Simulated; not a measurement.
# Single-point calculation, with input and output: Nb2S2

System: Nb2S2.
Method: UKS PBE0-D4/def2-SVP.

The geometry comes from this level: B3LYP-D4/def2-SVP.

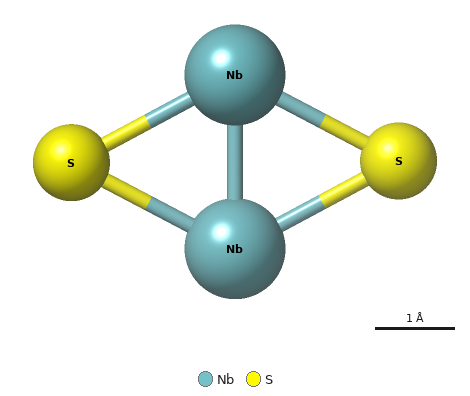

Figure 1. The structure as given in the input (ball-and-stick view, seen at a tilt). Sticks mark near contacts. Bond lengths as drawn: Nb–Nb 2.23 Å and Nb–S 2.38 Å.

### Input
```yaml
crystal:
  periodic: [false, false, false]
  atoms:
    - {symbol: Nb, position_ang: [0.054707, -1.115680, 0.006208]}
    - {symbol: Nb, position_ang: [-0.054762, 1.115687, -0.006534]}
    - {symbol: S, position_ang: [2.093656, 0.101681, -0.052532]}
    - {symbol: S, position_ang: [-2.093610, -0.101678, 0.052858]}
basis:
  gaussian: {orbitals: def2-SVP}
magnetization: {spin_polarized: true, initial_magnetization: 0}
hamiltonian: {xc: pbe0, dispersion: d4}
output: {orbitals: {seedname: orbitals}}
```

Machine: 4 threads of Arm Neoverse V1, 23 GiB of memory available, shared host.

Run as:
```bash
dft run in.yaml --threads 4 --pin off --events-out ev --progress --plain --max-ram 3916MiB
```

### Log
```
Functional definition: PBE0
  name "PBE0"
  cite "Adamo & Barone, J. Chem. Phys. 110, 6158 (1999) doi:10.1063/1.478522"
  cite "Perdew, Burke & Ernzerhof, Phys. Rev. Lett. 77, 3865 (1996) doi:10.1103/PhysRevLett.77.3865"
  parent pbe
  parameter a = 0.25
  parameter kappa = 0.804
  parameter beta = 0.06672455060314922
  exchange = (1 - a)*pbe_x(kappa = kappa, mu = beta*pi^2/3) + a*exact_x
  correlation = pbe_c(beta = beta)
970 factors; integrals over basis functions are off by at most 8.0e-4 eV
mean field evaluation 1: about -24752.4492 eV, gradient 3.3e1 eV
mean field evaluation 2: about -24740.9259 eV, gradient 5.8e1 eV
mean field evaluation 4: about -24757.5113 eV, gradient 3.0e0 eV
mean field evaluation 8: about -24757.6654 eV, gradient 8.7e-1 eV
mean field evaluation 16: about -24757.6686 eV, gradient 3.0e-4 eV
mean field evaluation 32: about -24703.7312 eV, gradient 1.2e2 eV
mean field evaluation 64: about -24757.8597 eV, gradient 2.2e-1 eV
mean field evaluation 96: about -24706.3107 eV, gradient 1.0e2 eV
mean field evaluation 128: about -24757.8602 eV, gradient 8.0e-2 eV
mean field evaluation 160: about -24757.8348 eV, gradient 9.5e-1 eV
mean field -24757.86101511 eV, -909.8346108244 hartree, gradient 4.9e-5 eV, S^2 0.734119; 13 other end points of the search recorded, 0 dependent functions left out
reference -24757.86105103 eV, -909.8346121444 hartree; 29, 29 occupied and 69, 69 virtual orbitals, 970 factors
Total energy: -24758.03382629 eV, -909.8409615182 hartree
```

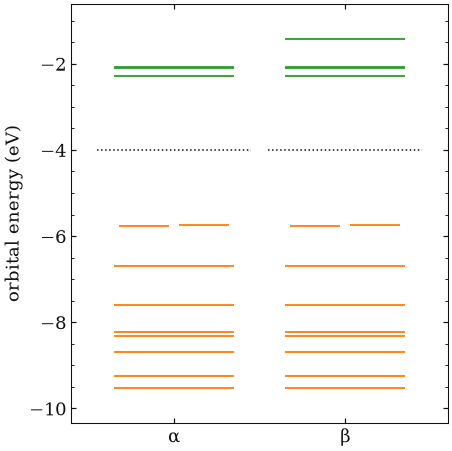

Figure 2. Orbital energies near the frontier for α and β spins; the dotted line parts filled from empty levels, and levels within 0.02 eV of each other stand side by side. α: highest filled −5.75 eV, lowest empty −2.27 eV, 3.48 eV apart; β: highest filled −5.75 eV, lowest empty −2.27 eV, 3.48 eV apart.

### Key numbers

| quantity | value |
| --- | --- |
| outcome | converged |
| total energy | −24758.0338 eV |
| mean-field energy | −24757.8611 eV |
| dispersion energy | −0.1728 eV |
| ⟨S²⟩ | 0.734 |
| SCF solution under orbital rotations | stable |
| HOMO | −5.75 eV |
| LUMO | −2.27 eV |
| wall time | 18 s (CPU time 66 s) |
| peak memory | 0.42 GiB |

### Notes

⟨S²⟩ is 0.73 against 0.00 for a pure state: the solution is spin-contaminated.
